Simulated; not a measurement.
# Preparing ZrO2 (Pca2_1) as a host crystal, part 3 of 4

Aim: the runs on the perfect crystal ZrO2 (Pca2_1) that a defect calculation needs first.

Plane-wave PAW DFT, PBEsol; relaxation of the host's cell and atoms; PAW set soft_1 (the session's first sound run).

So far. Step 3 (Dielectric tensors of the host): The principal values of the electronic dielectric tensor are 5.41, 5.43 and 5.73. The principal values of the static dielectric tensor are 22.67, 27.41 and 29.02.

**4. Defect free supercell relaxed from its symmetric sites**

This step: plane-wave PAW DFT, PBEsol; relaxation of the defect-free supercell from its symmetric sites; PAW set soft_1.

System of this step: ZrO2 (Pca2_1). The cell holds 96 atoms: 32 Zr and 64 O. Cell: a = 10.514 Å, b = 11.386 Å, c = 10.141 Å, α = 90.0°, β = 90.0°, γ = 62.5°.

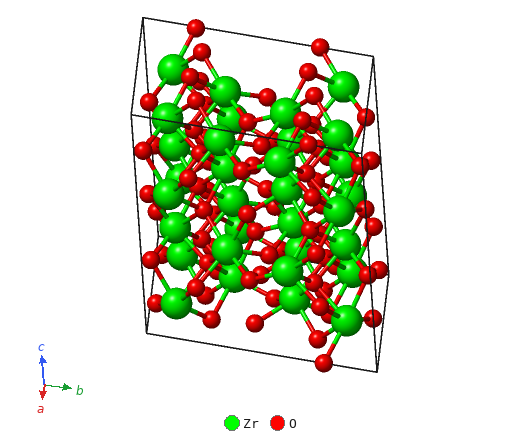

The cell of this step (zirconium green, oxygen red). Some periodic images of atoms are drawn too.

File pristine.symmetric/input.yaml:

```yaml
crystal:
  lattice:
    - [10.5137446382, 0.0, 0.0]
    - [5.2568723191, 10.1001495992, 0.0]
    - [0.0, 0.0, 10.1411094273]
  atoms:
    - { symbol: Zr, position: [0.0824308315, 0.8664134851, 0.3736626076] }
    - { symbol: Zr, position: [0.3324308315, 0.3664134851, 0.3736626076] }
    - { symbol: Zr, position: [0.1988443166, 0.1335865149, 0.3736626076] }
    - { symbol: Zr, position: [0.4488443166, 0.6335865149, 0.3736626076] }
    - { symbol: Zr, position: [0.1675691685, 0.6335865149, 0.1236626076] }
    - { symbol: Zr, position: [0.4175691685, 0.1335865149, 0.1236626076] }
    - { symbol: Zr, position: [0.0511556834, 0.3664134851, 0.1236626076] }
    - { symbol: Zr, position: [0.3011556834, 0.8664134851, 0.1236626076] }
    - { symbol: O, position: [0.2504575018, 0.7309417474, 0.2500385948] }
    - { symbol: O, position: [0.5004575018, 0.2309417474, 0.2500385948] }
    - { symbol: O, position: [0.2010587283, 0.9650224252, 0.3042992925] }
    - { symbol: O, position: [0.4510587282, 0.4650224252, 0.3042992925] }
    - { symbol: O, position: [0.1660811534, 0.5349775748, 0.3042992925] }
    - { symbol: O, position: [0.4160811534, 0.0349775748, 0.3042992925] }
    - { symbol: O, position: [0.2313992492, 0.2690582526, 0.2500385948] }
    - { symbol: O, position: [0.4813992492, 0.7690582526, 0.2500385948] }
    - { symbol: O, position: [0.0839188466, 0.9650224252, 0.0542992925] }
    - { symbol: O, position: [0.3339188466, 0.4650224252, 0.0542992925] }
    - { symbol: O, position: [-0.0004575018, 0.7690582526, 3.85948e-05] }
    - { symbol: O, position: [0.2495424982, 0.2690582526, 3.85948e-05] }
    - { symbol: O, position: [0.0489412718, 0.5349775748, 0.0542992925] }
    - { symbol: O, position: [0.2989412718, 0.0349775748, 0.0542992925] }
    - { symbol: O, position: [0.0186007508, 0.2309417474, 3.85948e-05] }
    - { symbol: O, position: [0.2686007508, 0.7309417474, 3.85948e-05] }
    - { symbol: Zr, position: [0.0824308315, 0.8664134851, 0.8736626076] }
    - { symbol: Zr, position: [0.3324308315, 0.3664134851, 0.8736626076] }
    - { symbol: Zr, position: [0.1988443166, 0.1335865149, 0.8736626076] }
    - { symbol: Zr, position: [0.4488443166, 0.6335865149, 0.8736626076] }
    - { symbol: Zr, position: [0.1675691685, 0.6335865149, 0.6236626076] }
    - { symbol: Zr, position: [0.4175691685, 0.1335865149, 0.6236626076] }
[... 60 atom lines left out ...]
    - { symbol: O, position: [0.4995424982, 0.7690582526, 0.5000385948] }
    - { symbol: O, position: [0.7495424982, 0.2690582526, 0.5000385948] }
    - { symbol: O, position: [0.5489412718, 0.5349775748, 0.5542992925] }
    - { symbol: O, position: [0.7989412718, 0.0349775748, 0.5542992925] }
    - { symbol: O, position: [0.5186007508, 0.2309417474, 0.5000385948] }
    - { symbol: O, position: [0.7686007508, 0.7309417474, 0.5000385948] }
basis:
  ecutwfc: 420
  xc_grid: 2
hamiltonian:
  xc: pbesol
  pseudopotentials: { kind: paw, paw: { folder: soft_1 }, xc_functional: pbe }
kpoints:
  mp_grid: { grid: [1, 1, 1], shift: [0.25, 0.25, 0.25] }
scf:
  occupations: { method: fermi_dirac, width: 0.01 }
  max_iter: 80
output:
  forces: true
relax:
  f_tol: 0.01
  max_steps: 60
  escape_saddle: false
checkpoint:
  write: "../pristine.symmetric.run"
  compress: false
  write_wavefunctions: false
  write_every: 100000
```

On the command line:

```bash
$ dft run input.yaml --threads 8 --pin off --max-ram 22609MiB --backend cpu --events-out ev --progress --plain --runs-dir out
```

Numbers of over 12 decimals in the logs are rounded to 6 here.

Log:

```text
[...]
Crystal: 96 atoms, lattice volume = 1076.888 Å³
Basis set: ecut = 420 eV, 21045 PW (Γ), exchange–correlation on 144×160×144 points (8 copies of the dense FFT grid, shifted against one another)
Bands: 480, of which v1, the nominal top of the filled ones, is band 384 counted from 1 (383 counted from 0)
Symmetry: 8 space group operations
k-points: 1
[...]
SCF iter   1: F=—  HF=-168185.959685 eV  |F-HF|=—  |Δ(HF+E_count)|=         —  Δρ=5.27e-2  dr2=2.48e1  ethr=3.10e-3  ⟨swp⟩=6.0  Hψ=1713  notcnv=0  defer=64
[...]
SCF iter   9: F=-168184.039565 eV  HF=-168184.039565 eV  |F-HF|=7.28e-9  |Δ(HF+E_count)|=   2.34e-6  Δρ=2.86e-6  dr2=7.74e-8  ethr=3.03e-10  ⟨swp⟩=2.0  Hψ=1258  notcnv=0
SCF 1 converged in 9 iterations: F = -168184.039565 eV  dr2 = 7.74e-8
[...]
relax step   1: F+E_penalty+E_count = -168184.03956469 eV  Δ(F+E_penalty+E_count) = +0.000e0 eV  max|allowed force component| = 1.281e-2 eV/Å  Δτ_max = 0.0000 Å  (9 SCF iters, dr2 threshold 2.50e-6 eV, accepted)
[...]
SCF iter   5: F=-168184.039728 eV  HF=-168184.039728 eV  |F-HF|=3.46e-9  |Δ(HF+E_count)|=   1.83e-8  Δρ=1.37e-6  dr2=2.12e-8  ethr=1.30e-11  ⟨swp⟩=3.0  Hψ=1252  notcnv=0
SCF 2 converged in 5 iterations: F = -168184.039728 eV  dr2 = 2.12e-8
relax step   2: F+E_penalty+E_count = -168184.03972847 eV  Δ(F+E_penalty+E_count) = -1.638e-4 eV  max|allowed force component| = 8.136e-3 eV/Å  Δτ_max = 0.0011 Å  (5 SCF iters, accepted)
SCF converged after 5 iterations
Free energy (F): -168184.039728 eV
[...]
Internal energy: -168184.039728 eV  (E = F + TS)
E sigma→0 (E₀):  -168184.039728 eV
Fermi energy:    13.033090 eV
[...]
--- Forces (eV/Å), atoms counted from 1 ---
  atom   1  Zr     0.00125749    -0.00195562     0.00289232
  atom   2  Zr     0.00125749    -0.00195562     0.00289232
  atom   3  Zr     0.00397394    -0.00036323    -0.00063728
  atom   4  Zr     0.00397394    -0.00036323    -0.00063728
  atom   5  Zr     0.00470988     0.00165817     0.00503206
  atom   6  Zr     0.00470988     0.00165817     0.00503206
  atom   7  Zr     0.00314520     0.00099668    -0.00011135
  atom   8  Zr     0.00314520     0.00099668    -0.00011135
  atom   9  O     -0.00813676     0.00097106    -0.00296134
  atom  10  O     -0.00813676     0.00097106    -0.00296134
  atom  11  O      0.00215505     0.00261069    -0.00285318
  atom  12  O      0.00215505     0.00261069    -0.00285318
  atom  13  O     -0.00033758    -0.00076538    -0.00064317
  atom  14  O     -0.00033758    -0.00076538    -0.00064317
  atom  15  O     -0.00021747     0.00090047     0.00463875
  atom  16  O     -0.00021747     0.00090047     0.00463875
  atom  17  O     -0.00254649     0.00205269    -0.00231889
  atom  18  O     -0.00254649     0.00205269    -0.00231889
  atom  19  O      0.00451740     0.00004312    -0.00264025
  atom  20  O      0.00451740     0.00004312    -0.00264025
  atom  21  O     -0.00633018    -0.00461127    -0.00494225
  atom  22  O     -0.00633018    -0.00461127    -0.00494225
  atom  23  O     -0.00220116    -0.00153537     0.00454271
  atom  24  O     -0.00220116    -0.00153537     0.00454271
  atom  25  Zr     0.00125749    -0.00195562     0.00289232
  atom  26  Zr     0.00125749    -0.00195562     0.00289232
  atom  27  Zr     0.00397394    -0.00036323    -0.00063728
  atom  28  Zr     0.00397394    -0.00036323    -0.00063728
  atom  29  Zr     0.00470988     0.00165817     0.00503206
  atom  30  Zr     0.00470988     0.00165817     0.00503206
  atom  31  Zr     0.00314520     0.00099668    -0.00011135
  atom  32  Zr     0.00314520     0.00099668    -0.00011135
  atom  33  O     -0.00813676     0.00097106    -0.00296134
  atom  34  O     -0.00813676     0.00097106    -0.00296134
  atom  35  O      0.00215505     0.00261069    -0.00285318
  atom  36  O      0.00215505     0.00261069    -0.00285318
  atom  37  O     -0.00033758    -0.00076538    -0.00064317
  atom  38  O     -0.00033758    -0.00076538    -0.00064317
  atom  39  O     -0.00021747     0.00090047     0.00463875
  atom  40  O     -0.00021747     0.00090047     0.00463875
[...]
atom  85  O     -0.00033758    -0.00076538    -0.00064317
  atom  86  O     -0.00033758    -0.00076538    -0.00064317
  atom  87  O     -0.00021747     0.00090047     0.00463875
  atom  88  O     -0.00021747     0.00090047     0.00463875
  atom  89  O     -0.00254649     0.00205269    -0.00231889
  atom  90  O     -0.00254649     0.00205269    -0.00231889
  atom  91  O      0.00451740     0.00004312    -0.00264025
  atom  92  O      0.00451740     0.00004312    -0.00264025
  atom  93  O     -0.00633018    -0.00461127    -0.00494225
  atom  94  O     -0.00633018    -0.00461127    -0.00494225
  atom  95  O     -0.00220116    -0.00153537     0.00454271
  atom  96  O     -0.00220116    -0.00153537     0.00454271
  max |Σ_I F_I| component: 8.55e-5 eV/Å
--- Relaxed structure (2 steps of the walk, 2 accepted, 0 SCFs on fresh bases) ---
  F+E_penalty+E_count = -168184.03972847 eV   max|allowed force component| = 8.136e-3 eV/Å
  atoms:
    - { symbol: Zr, position: [0.082387, 0.866392, 0.373644] }
    - { symbol: Zr, position: [0.332387, 0.366392, 0.373644] }
    - { symbol: Zr, position: [0.198895, 0.133546, 0.373694] }
    - { symbol: Zr, position: [0.448895, 0.633546, 0.373694] }
    - { symbol: Zr, position: [0.167649, 0.633609, 0.123650] }
    - { symbol: Zr, position: [0.417649, 0.133609, 0.123650] }
    - { symbol: Zr, position: [0.051128, 0.366453, 0.123685] }
    - { symbol: Zr, position: [0.301128, 0.866453, 0.123685] }
    - { symbol: O, position: [0.250455, 0.730971, 0.250082] }
    - { symbol: O, position: [0.500455, 0.230971, 0.250082] }
    - { symbol: O, position: [0.200996, 0.965038, 0.304322] }
    - { symbol: O, position: [0.450996, 0.465038, 0.304322] }
    - { symbol: O, position: [0.166084, 0.534961, 0.304192] }
    - { symbol: O, position: [0.416084, 0.034961, 0.304192] }
    - { symbol: O, position: [0.231397, 0.268996, 0.250041] }
    - { symbol: O, position: [0.481397, 0.768996, 0.250041] }
    - { symbol: O, position: [0.083893, 0.965004, 0.054225] }
    - { symbol: O, position: [0.333893, 0.465004, 0.054225] }
    - { symbol: O, position: [-0.000450, 0.769038, 7.305346280116552e-5] }
    - { symbol: O, position: [0.249550, 0.269038, 7.305346280116552e-5] }
    - { symbol: O, position: [0.048948, 0.535003, 0.054363] }
    - { symbol: O, position: [0.298948, 0.035003, 0.054363] }
    - { symbol: O, position: [0.018617, 0.230989, 2.9275963007188038e-5] }
    - { symbol: O, position: [0.268617, 0.730989, 2.9275963007188038e-5] }
    - { symbol: Zr, position: [0.082387, 0.866392, 0.873644] }
    - { symbol: Zr, position: [0.332387, 0.366392, 0.873644] }
    - { symbol: Zr, position: [0.198895, 0.133546, 0.873694] }
    - { symbol: Zr, position: [0.448895, 0.633546, 0.873694] }
    - { symbol: Zr, position: [0.167649, 0.633609, 0.623650] }
    - { symbol: Zr, position: [0.417649, 0.133609, 0.623650] }
    - { symbol: Zr, position: [0.051128, 0.366453, 0.623685] }
    - { symbol: Zr, position: [0.301128, 0.866453, 0.623685] }
    - { symbol: O, position: [0.250455, 0.730971, 0.750082] }
    - { symbol: O, position: [0.500455, 0.230971, 0.750082] }
    - { symbol: O, position: [0.200996, 0.965038, 0.804322] }
    - { symbol: O, position: [0.450996, 0.465038, 0.804322] }
    - { symbol: O, position: [0.166084, 0.534961, 0.804192] }
    - { symbol: O, position: [0.416084, 0.034961, 0.804192] }
    - { symbol: O, position: [0.231397, 0.268996, 0.750041] }
    - { symbol: O, position: [0.481397, 0.768996, 0.750041] }
    - { symbol: O, position: [0.083893, 0.965004, 0.554225] }
    - { symbol: O, position: [0.333893, 0.465004, 0.554225] }
    - { symbol: O, position: [-0.000450, 0.769038, 0.500073] }
    - { symbol: O, position: [0.249550, 0.269038, 0.500073] }
    - { symbol: O, position: [0.048948, 0.535003, 0.554363] }
    - { symbol: O, position: [0.298948, 0.035003, 0.554363] }
    - { symbol: O, position: [0.018617, 0.230989, 0.500029] }
    - { symbol: O, position: [0.268617, 0.730989, 0.500029] }
    - { symbol: Zr, position: [0.582387, 0.866392, 0.373644] }
    - { symbol: Zr, position: [0.832387, 0.366392, 0.373644] }
    - { symbol: Zr, position: [0.698895, 0.133546, 0.373694] }
    - { symbol: Zr, position: [0.948895, 0.633546, 0.373694] }
    - { symbol: Zr, position: [0.667649, 0.633609, 0.123650] }
    - { symbol: Zr, position: [0.917649, 0.133609, 0.123650] }
    - { symbol: Zr, position: [0.551128, 0.366453, 0.123685] }
    - { symbol: Zr, position: [0.801128, 0.866453, 0.123685] }
    - { symbol: O, position: [0.750455, 0.730971, 0.250082] }
    - { symbol: O, position: [1.000455, 0.230971, 0.250082] }
    - { symbol: O, position: [0.700996, 0.965038, 0.304322] }
    - { symbol: O, position: [0.950996, 0.465038, 0.304322] }
    - { symbol: O, position: [0.666084, 0.534961, 0.304192] }
    - { symbol: O, position: [0.916084, 0.034961, 0.304192] }
    - { symbol: O, position: [0.731397, 0.268996, 0.250041] }
    - { symbol: O, position: [0.981397, 0.768996, 0.250041] }
[...]
- { symbol: Zr, position: [0.582387, 0.866392, 0.873644] }
    - { symbol: Zr, position: [0.832387, 0.366392, 0.873644] }
    - { symbol: Zr, position: [0.698895, 0.133546, 0.873694] }
    - { symbol: Zr, position: [0.948895, 0.633546, 0.873694] }
    - { symbol: Zr, position: [0.667649, 0.633609, 0.623650] }
    - { symbol: Zr, position: [0.917649, 0.133609, 0.623650] }
    - { symbol: Zr, position: [0.551128, 0.366453, 0.623685] }
    - { symbol: Zr, position: [0.801128, 0.866453, 0.623685] }
[...]
- { symbol: O, position: [0.666084, 0.534961, 0.804192] }
    - { symbol: O, position: [0.916084, 0.034961, 0.804192] }
    - { symbol: O, position: [0.731397, 0.268996, 0.750041] }
    - { symbol: O, position: [0.981397, 0.768996, 0.750041] }
    - { symbol: O, position: [0.583893, 0.965004, 0.554225] }
    - { symbol: O, position: [0.833893, 0.465004, 0.554225] }
    - { symbol: O, position: [0.499550, 0.769038, 0.500073] }
    - { symbol: O, position: [0.749550, 0.269038, 0.500073] }
    - { symbol: O, position: [0.548948, 0.535003, 0.554363] }
    - { symbol: O, position: [0.798948, 0.035003, 0.554363] }
    - { symbol: O, position: [0.518617, 0.230989, 0.500029] }
    - { symbol: O, position: [0.768617, 0.730989, 0.500029] }
```

Wall time 29 s (8 threads of Arm Neoverse V2, shared host); peak memory 2.6 GiB; 3.7 min of CPU time.

No atom moved by 0.005 Å in the relaxation.

(Part 3 of 4 ends here.)

[Logs are printed without paths, hosts, clocks, repeated set-up lines and the standing remarks that a program may print on its own settings, such as how far it seeks lower states.]

[Hosts, paths, dates, database ids (printed as entryN), source tags and the programs' standing remarks are cut or masked in the printed files.]

[Runs of the host that timed out are not shown.]

[For some hosts the program warned that the k-mesh of the response run may be too coarse for force constants and the static dielectric constant; such warnings are not always shown.]
